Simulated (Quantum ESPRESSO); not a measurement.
## TePb (Fm-3m): phonons against volume

Aim: how the vibrations of TePb shift with volume, and the expansion that follows.

Main program and level: Quantum ESPRESSO 7.5; DFT PBE, scalar-relativistic, plane waves, GBRV ultrasoft pseudopotentials.

The experiments to compare with:

“Correlated local dipoles in PbTe” (2017, arxiv:1709.02863) reports for PbTe, rocksalt, by single-crystal x-ray diffraction (melt-grown single-crystal fragment, about 42 um across, 125 K): lattice constant a (cubic lattice constant a at 125 K) 6.4397 ± 0.0001 Å.

For PbTe, rock salt (bulk crystal, 300 K), “Lattice Properties of PbX (X = S, Se, Te): Experimental Studies and ab initio Calculations Including Spin-Orbit Effects” (2008, arxiv:0808.3152) quotes earlier work: infrared mode (TO at Gamma) 32 cm⁻¹ [soft, strongly temperature-dependent mode (18 cm-1 at 5 K); room-temperature value not …].

## 1. The starting structure

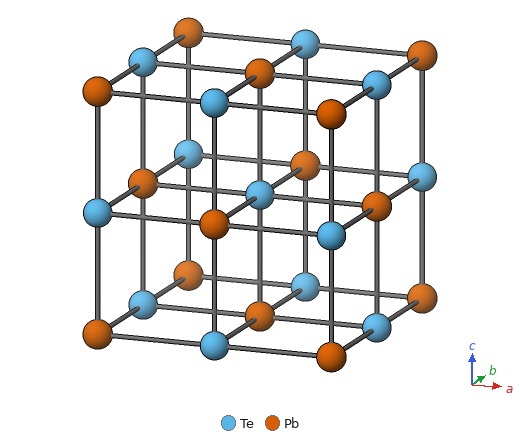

The cell as given, slightly off an axis (tellurium blue, lead orange). This picture shows the conventional cell, with its axes. Some periodic images of atoms are drawn too.

## 2. A first coarse run

Before spending time, one coarse run tells the gap and the pressure of the starting cell.

probe.in

```
&control
   calculation = 'scf'
   prefix = 'x'
   outdir = './tmp'
   pseudo_dir = './pseudo'
   tprnfor = .true.
   tstress = .true.
   verbosity = 'high'
/
&system
   ibrav = 0
   nat = 2
   ntyp = 2
   ecutwfc = 40.0
   ecutrho = 240.0
   occupations = 'smearing'
   smearing = 'gaussian'
   degauss = 0.01
/
&electrons
   conv_thr = 1.0d-07
   mixing_beta = 0.7
   electron_maxstep = 100
/
ATOMIC_SPECIES
 Te    127.6000  Te.upf
 Pb    207.2000  Pb.upf
CELL_PARAMETERS angstrom
     0.000000000    3.231000000    3.231000000
     3.231000000    0.000000000    3.231000000
     3.231000000    3.231000000    0.000000000
ATOMIC_POSITIONS crystal
 Te     0.500000000   0.500000000   0.500000000
 Pb     0.000000000   0.000000000   0.000000000
K_POINTS automatic
 6 6 6 0 0 0
```

Command:

```console
OMP_NUM_THREADS=1 mpirun -n 8 pw.x -nk 8 -in probe.in > probe.out
```

What it wrote:

```text
Program PWSCF v.7.5

     This program is part of the open-source Quantum ESPRESSO suite
     for quantum simulation of materials; please cite
         "P. Giannozzi et al., J. Phys.:Condens. Matter 21 395502 (2009);
         "P. Giannozzi et al., J. Phys.:Condens. Matter 29 465901 (2017);
         "P. Giannozzi et al., J. Chem. Phys. 152 154105 (2020);
     in publications or presentations arising from this work. More details at

     Message from routine setup:
     using ibrav=0 with symmetry is DISCOURAGED, use correct ibrav instead

     G-vector sticks info
     --------------------
     sticks:   dense  smooth     PW     G-vecs:    dense   smooth      PW
     Sum        1237     823    253                28571    15593    2637

     Using Slab Decomposition

     bravais-lattice index     =            0
     lattice parameter (alat)  =       8.6348  a.u.
     unit-cell volume          =     455.2369 (a.u.)^3
     number of atoms/cell      =            2
     number of atomic types    =            2
     number of electrons       =        20.00
     number of Kohn-Sham states=           14
     kinetic-energy cutoff     =      40.0000  Ry
     charge density cutoff     =     240.0000  Ry
     scf convergence threshold =      1.0E-07
     mixing beta               =       0.7000
     number of iterations used =            8  plain     mixing
     Exchange-correlation= SLA  PW   PBE  PBE
                           (   1   4   3   4   0   0   0)

     celldm(1)=   8.634771  celldm(2)=   0.000000  celldm(3)=   0.000000
     celldm(4)=   0.000000  celldm(5)=   0.000000  celldm(6)=   0.000000

     crystal axes: (cart. coord. in units of alat)
               a(1) = (   0.000000   0.707107   0.707107 )
               a(2) = (   0.707107   0.000000   0.707107 )
               a(3) = (   0.707107   0.707107   0.000000 )

     reciprocal axes: (cart. coord. in units 2 pi/alat)
               b(1) = ( -0.707107  0.707107  0.707107 )
               b(2) = (  0.707107 -0.707107  0.707107 )
               b(3) = (  0.707107  0.707107 -0.707107 )

     PseudoPot. # 1 for Te read from file:
     ./pseudo/Te.upf
     Pseudo is Ultrasoft + core correction, Zval =  6.0
     Using radial grid of  891 points,  5 beta functions with:
                l(1) =   0
                l(2) =   0
                l(3) =   1
                l(4) =   1
                l(5) =   2
     Q(r) pseudized with  6 coefficients,  rinner =    1.800   1.800   1.800
                                                       1.800   1.800

     PseudoPot. # 2 for Pb read from file:
     ./pseudo/Pb.upf
     Pseudo is Ultrasoft + core correction, Zval = 14.0
     Using radial grid of  899 points,  6 beta functions with:
                l(1) =   0
                l(2) =   0
                l(3) =   1
                l(4) =   1
                l(5) =   2
                l(6) =   2
     Q(r) pseudized with  6 coefficients,  rinner =    1.000   1.000   1.000
                                                       1.000   1.000

     atomic species   valence    mass     pseudopotential
     Te                6.00   127.60000     Te( 1.00)
     Pb               14.00   207.20000     Pb( 1.00)

     48 Sym. Ops., with inversion, found

                                    s                        frac. trans.

      isym =  1     identity

 cryst.   s( 1) = (     1          0          0      )
                  (     0          1          0      )
                  (     0          0          1      )

 cart.    s( 1) = (  1.0000000 -0.0000000  0.0000000 )
                  ( -0.0000000  1.0000000  0.0000000 )
                  ( -0.0000000  0.0000000  1.0000000 )

      isym =  2     180 deg rotation - cart. axis [0,0,1]

 cryst.   s( 2) = (     0          1         -1      )
                  (     1          0         -1      )
                  (     0          0         -1      )

 cart.    s( 2) = ( -1.0000000  0.0000000  0.0000000 )
                  (  0.0000000 -1.0000000  0.0000000 )
                  (  0.0000000 -0.0000000  1.0000000 )

      isym =  3     180 deg rotation - cart. axis [0,1,0]

 cryst.   s( 3) = (     0         -1          1      )
                  (     0         -1          0      )
                  (     1         -1          0      )

 cart.    s( 3) = ( -1.0000000 -0.0000000 -0.0000000 )
                  (  0.0000000  1.0000000 -0.0000000 )
                  (  0.0000000  0.0000000 -1.0000000 )

      isym =  4     180 deg rotation - cart. axis [1,0,0]

 cryst.   s( 4) = (    -1          0          0      )
                  (    -1          0          1      )
                  (    -1          1          0      )

 cart.    s( 4) = (  1.0000000  0.0000000 -0.0000000 )
                  ( -0.0000000 -1.0000000 -0.0000000 )
                  ( -0.0000000 -0.0000000 -1.0000000 )

      isym =  5     180 deg rotation - cart. axis [1,1,0]

 cryst.   s( 5) = (    -1          0          1      )
[...]
cart.    s( 5) = ( -0.0000000  1.0000000 -0.0000000 )
[...]
isym =  6     180 deg rotation - cart. axis [1,-1,0]

 cryst.   s( 6) = (     0         -1          0      )
[...]
cart.    s( 6) = (  0.0000000 -1.0000000 -0.0000000 )
[...]
isym =  7      90 deg rotation - cart. axis [0,0,-1]

 cryst.   s( 7) = (     0          1          0      )
[...]
cart.    s( 7) = (  0.0000000  1.0000000  0.0000000 )
[...]
isym =  8      90 deg rotation - cart. axis [0,0,1]

 cryst.   s( 8) = (     1          0         -1      )
[...]
cart.    s( 8) = ( -0.0000000 -1.0000000  0.0000000 )
[...]
isym =  9     180 deg rotation - cart. axis [1,0,1]

 cryst.   s( 9) = (    -1          1          0      )
[...]
cart.    s( 9) = (  0.0000000  0.0000000  1.0000000 )
[...]
isym = 10     180 deg rotation - cart. axis [-1,0,1]

 cryst.   s(10) = (     0          0         -1      )
[...]
cart.    s(10) = ( -0.0000000  0.0000000 -1.0000000 )
[...]
isym = 11      90 deg rotation - cart. axis [0,1,0]

 cryst.   s(11) = (     0          0          1      )
[...]
cart.    s(11) = ( -0.0000000 -0.0000000  1.0000000 )
[...]
isym = 12      90 deg rotation - cart. axis [0,-1,0]

 cryst.   s(12) = (     1         -1          0      )
[...]
cart.    s(12) = (  0.0000000 -0.0000000 -1.0000000 )
[...]
5.6957   7.1225   9.2267  11.7138  11.7138  12.0921

     occupation numbers
     1.0000   1.0000   1.0000   1.0000   1.0000   1.0000   1.0000   1.0000
     1.0000   1.0000   0.0000   0.0000   0.0000   0.0000

          k = 0.3536 0.1179-0.1179 (  1955 PWs)   bands (ev):

    -9.2841  -9.2631  -9.2564  -9.2430  -9.2401  -3.7329   0.1883   5.5328
     5.6049   6.2708   9.6823  10.9148  11.0465  12.3547

     occupation numbers
     1.0000   1.0000   1.0000   1.0000   1.0000   1.0000   1.0000   1.0000
     1.0000   1.0000   0.0000   0.0000   0.0000   0.0000

          k =-0.2357-0.4714 0.4714 (  1942 PWs)   bands (ev):

    -9.2873  -9.2700  -9.2512  -9.2404  -9.2354  -3.0774  -0.8367   5.1399
     5.8155   6.1925   9.6533   9.9028  10.7201  13.8084

     occupation numbers
     1.0000   1.0000   1.0000   1.0000   1.0000   1.0000   1.0000   1.0000
     1.0000   1.0000   0.0000   0.0000   0.0000   0.0000

          k =-0.1179-0.3536 0.3536 (  1943 PWs)   bands (ev):

    -9.2803  -9.2734  -9.2496  -9.2405  -9.2401  -3.2620  -0.6294   4.8002
     6.4303   6.9217   8.9268   9.0908  11.4078  14.3735

     occupation numbers
     1.0000   1.0000   1.0000   1.0000   1.0000   1.0000   1.0000   1.0000
     1.0000   1.0000   0.0000   0.0000   0.0000   0.0000

          k = 0.0000-0.2357 0.2357 (  1943 PWs)   bands (ev):

[...]
occupation numbers
[...]
k = 0.4714 0.0000-0.0000 (  1948 PWs)   bands (ev):

[...]
occupation numbers
[...]
k =-0.1179-0.5893 0.5893 (  1941 PWs)   bands (ev):

[...]
occupation numbers
[...]
k =-0.0000-0.4714 0.4714 (  1935 PWs)   bands (ev):

[...]
occupation numbers
[...]
k =-0.7071 0.0000 0.0000 (  1964 PWs)   bands (ev):

    -9.3240  -9.2647  -9.2518  -9.2288  -9.2288  -2.8728   0.1590   2.9723
[...]
occupation numbers
     1.0000   1.0000   1.0000   1.0000   1.0000   1.0000   1.0000   1.0000
[...]
k =-0.2357-0.4714 0.7071 (  1938 PWs)   bands (ev):

    -9.2949  -9.2642  -9.2546  -9.2391  -9.2359  -3.2043  -0.3274   4.4456
[...]
occupation numbers
     1.0000   1.0000   1.0000   1.0000   1.0000   1.0000   1.0000   1.0000
     1.0000   1.0000   0.0000   0.0000   0.0000   0.0000

          k =-0.1179-0.3536 0.5893 (  1944 PWs)   bands (ev):

    -9.2983  -9.2666  -9.2474  -9.2451  -9.2322  -2.8247  -0.7047   4.1516
     4.2623   7.0521   8.9471  11.9843  12.2899  14.1121

     occupation numbers
     1.0000   1.0000   1.0000   1.0000   1.0000   1.0000   1.0000   1.0000
     1.0000   1.0000   0.0000   0.0000   0.0000   0.0000

          k =-0.7071 0.2357 0.0000 (  1940 PWs)   bands (ev):

    -9.3113  -9.2598  -9.2561  -9.2381  -9.2288  -2.7587  -0.3680   3.3060
     4.1269   6.2108  10.2692  11.7610  13.4452  13.5700

     occupation numbers
     1.0000   1.0000   1.0000   1.0000   1.0000   1.0000   1.0000   1.0000
     1.0000   1.0000   0.0000   0.0000   0.0000   0.0000

     the Fermi energy is     7.8324 ev

!    total energy              =    -190.71510700 Ry
     estimated scf accuracy    <          5.5E-09 Ry
     smearing contrib. (-TS)   =      -0.00000025 Ry
     internal energy E=F+TS    =    -190.71510674 Ry

     The total energy is F=E-TS. E is the sum of the following terms:
     one-electron contribution =     -45.93363328 Ry
     hartree contribution      =      35.15605974 Ry
     xc contribution           =     -77.83932309 Ry
     ewald contribution        =    -102.09821012 Ry

     convergence has been achieved in   7 iterations

     negative rho (up, down):  1.601E-02 0.000E+00

     Forces acting on atoms (cartesian axes, Ry/au):

     atom    1 type  1   force =     0.00000000    0.00000000   -0.00000000
     atom    2 type  2   force =    -0.00000000   -0.00000000    0.00000000
     The non-local contrib.  to forces
     atom    1 type  1   force =     0.00000000    0.00000000   -0.00000000
     atom    2 type  2   force =     0.00000000    0.00000000   -0.00000000
     The ionic contribution  to forces
     atom    1 type  1   force =    -0.00000000    0.00000000   -0.00000000
     atom    2 type  2   force =    -0.00000000   -0.00000000   -0.00000000
     The local contribution  to forces
     atom    1 type  1   force =     0.00000000    0.00000000   -0.00000000
     atom    2 type  2   force =     0.00000000    0.00000000    0.00000000
     The core correction contribution to forces
     atom    1 type  1   force =     0.00000000   -0.00000000    0.00000000
     atom    2 type  2   force =     0.00000000    0.00000000    0.00000000
     The Hubbard contrib.    to forces
     atom    1 type  1   force =     0.00000000    0.00000000    0.00000000
     atom    2 type  2   force =     0.00000000    0.00000000    0.00000000
     The SCF correction term to forces
     atom    1 type  1   force =    -0.00000000    0.00000000    0.00000000
     atom    2 type  2   force =     0.00000000   -0.00000000   -0.00000000

     Total force =     0.000000     Total SCF correction =     0.000000

     Computing stress (Cartesian axis) and pressure

     negative rho (up, down):  1.601E-02 0.000E+00
          total   stress  (Ry/bohr**3)                   (kbar)     P=       20.16
   0.00013702  -0.00000000   0.00000000           20.16       -0.00        0.00
  -0.00000000   0.00013702   0.00000000           -0.00       20.16        0.00
   0.00000000   0.00000000   0.00013702            0.00        0.00       20.16

     kinetic stress (kbar)   6568.22      0.00      0.00
                                0.00   6568.22     -0.00
                                0.00     -0.00   6568.22

     local   stress (kbar)   3819.18     -0.00      0.00
                               -0.00   3819.18     -0.00
                                0.00     -0.00   3819.18

     nonloc. stress (kbar)    440.95     -0.00     -0.00
                               -0.00    440.95      0.00
                               -0.00     -0.00    440.95

     hartree stress (kbar)   3786.77      0.00     -0.00
                                0.00   3786.77      0.00
                               -0.00      0.00   3786.77

     exc-cor stress (kbar)  15472.35     -0.00      0.00
                               -0.00  15472.35      0.00
                                0.00      0.00  15472.35

     corecor stress (kbar) -19069.99     -0.00      0.00
                               -0.00 -19069.99     -0.00
                                0.00     -0.00 -19069.99

     ewald   stress (kbar) -10997.33      0.00      0.00
                                0.00 -10997.33      0.00
                                0.00      0.00 -10997.33

     hubbard stress (kbar)      0.00      0.00      0.00
                                0.00      0.00      0.00
                                0.00      0.00      0.00

     DFT-D   stress (kbar)      0.00      0.00      0.00
[...]
XDM     stress (kbar)      0.00      0.00      0.00
[...]
dft-nl  stress (kbar)      0.00      0.00      0.00
                                0.00      0.00      0.00
                                0.00      0.00      0.00

     TS-vdW  stress (kbar)      0.00      0.00      0.00
                                0.00      0.00      0.00
                                0.00      0.00      0.00

     MDB     stress (kbar)      0.00      0.00      0.00
                                0.00      0.00      0.00
                                0.00      0.00      0.00

     3D-RISM stress (kbar)      0.00      0.00      0.00
                                0.00      0.00      0.00
                                0.00      0.00      0.00

     Writing all to output data dir ./tmp/x.save/ :
     XML data file, charge density, pseudopotentials, collected wavefunctions

   JOB DONE.
```

The job ended after 2.3 s (8 MPI ranks of Arm Neoverse V2, shared host; 18 s of CPU time).

This step gave:

```
volume per atom   : 33.73 Å³
pressure          : 2.016 GPa
gap on the k-mesh : 0.7052 eV
```

The start is under 2.0 GPa at this level and looks like an insulator or semiconductor on this mesh.

[end of part 1 of 7]

[Logs are printed without paths, hosts, clocks, repeated set-up lines and the standing remarks that a program may print on its own settings, such as how far it seeks lower states.]

[Hosts, paths, dates, database ids (printed as entryN), source tags and the programs' standing remarks are cut or masked in the printed files.]

[A step with changed settings may run another functional than the one named; its input shows which.]

[Pressures of single members of a volume series are the stress at the run's cutoff; with an incomplete basis they can lie off −dE/dV of the same runs, and they are not shown converged.]
